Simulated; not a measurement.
**CH$_{2}$S: single-point calculation**

System: CH$_{2}$S.
Method: RKS B3LYP-D4/def2-TZVPP.

The geometry comes from this level: PBE0-D4/def2-TZVP.

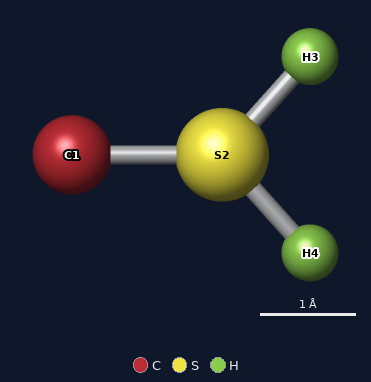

The input geometry (ball-and-stick view, seen on its broad side; atoms are numbered from 1 in the order of the input). Bond lengths as drawn: C–S 1.58 Å and H–S 1.39 Å.

The input
```yaml
crystal:
  periodic: [false, false, false]
  atoms:
    - {symbol: C, position_ang: [1.414508, 0.498516, 0.480537]}
    - {symbol: S, position_ang: [-0.003927, -0.001385, -0.001333]}
    - {symbol: H, position_ang: [-1.183596, -0.239370, 0.688230]}
    - {symbol: H, position_ang: [-0.484907, -0.348657, -1.255054]}
basis:
  gaussian: {orbitals: def2-TZVPP}
hamiltonian: {xc: {name: B3LYP}, dispersion: d4}
```

Run on 2 threads of Arm Neoverse V2, 23 GiB of memory available, shared host.

Launch command:
```bash
dft run in.yaml --threads 2 --pin off --events-out ev --progress --plain --max-ram 4352MiB
```

The program's output
```
Functional definition: B3LYP
  name "B3LYP"
  cite "Stephens, Devlin, Chabalowski & Frisch, J. Phys. Chem. 98, 11623 (1994) doi:10.1021/j100096a001"
  cite "Becke, Phys. Rev. A 38, 3098 (1988) doi:10.1103/PhysRevA.38.3098"
  cite "Lee, Yang & Parr, Phys. Rev. B 37, 785 (1988) doi:10.1103/PhysRevB.37.785"
  cite "Vosko, Wilk & Nusair, Can. J. Phys. 58, 1200 (1980) doi:10.1139/p80-159"
  parameter a0 = 0.2
  parameter ax = 0.72
  parameter ac = 0.81
  exchange = (1 - a0 - ax)*slater_x + ax*b88_x + a0*exact_x
  correlation = (1 - ac)*vwn_rpa_c + ac*lyp_c
594 factors; their error is unknown
mean field evaluation 1: about -11894.0372 eV, gradient 4.8e1 eV
mean field evaluation 2: about -11844.7667 eV, gradient 1.2e2 eV
mean field evaluation 4: about -11900.1008 eV, gradient 3.4e0 eV
mean field evaluation 8: about -11900.1356 eV, gradient 1.6e-1 eV
mean field -11900.13567610 eV, -437.3219198951 hartree, gradient 7.4e-5 eV, S^2 0.000000; 0 other end points of the search recorded, 0 dependent functions left out
reference -11900.13588335 eV, -437.3219275115 hartree; 12, 12 occupied and 89, 89 virtual orbitals, 594 factors
Total energy: -11900.21588400 eV, -437.3248674809 hartree
```

Results in brief

```json
{"quantity": "outcome", "value": "converged"}
{"quantity": "total energy", "value": "−11900.2159 eV"}
{"quantity": "mean-field energy", "value": "−11900.1359 eV"}
{"quantity": "dispersion energy", "value": "−0.0800 eV"}
{"quantity": "SCF solution under orbital rotations", "value": "stable"}
{"quantity": "peak memory", "value": "0.13 GiB"}
```

The B3LYP-D4/def2-TZVPP run behind this (4 atoms in its input) needed 0.5 s on 2 threads of Arm Neoverse V2. The machine was shared, so the time is rough. The program was a development build.
